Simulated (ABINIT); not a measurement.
# Bands of RbH along high-symmetry lines

RbH (space group Fm3̄m, No. 225), with a = 6.037 Å. The plot shows bands taken from an LDA calculation by ABINIT (a plane-wave cutoff of 844 eV). Dots are the computed points. Zero is the top of the valence band.

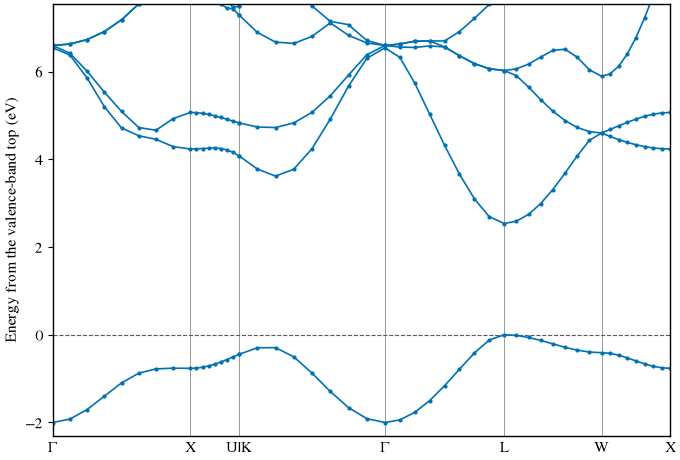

## Questions

1. Where on the path is the highest filled state?
2. Where does the lowest empty state lie?
3. Is the gap on this path direct, and how large is it?

## Answers

1. At L.
2. At L.
3. Direct, 2.54 eV.

Gaps from LDA tend to fall short of measured ones, often by a third or more.

Measured cost of this study's runs, whether or not they are used above (ABINIT, LDA, RbH, 2 atoms, cutoff 31 Ha), all on 4 MPI ranks of Intel Xeon Platinum 8488C (Sapphire Rapids), shared host:

| run | k-mesh | wall time |
| --- | --- | --- |
| SCF | 6×6×6 | 5.2 s |
| bands | – | 8.6 s |

Each time is that of one step. Some steps read the files of earlier runs, which need not all be listed here.
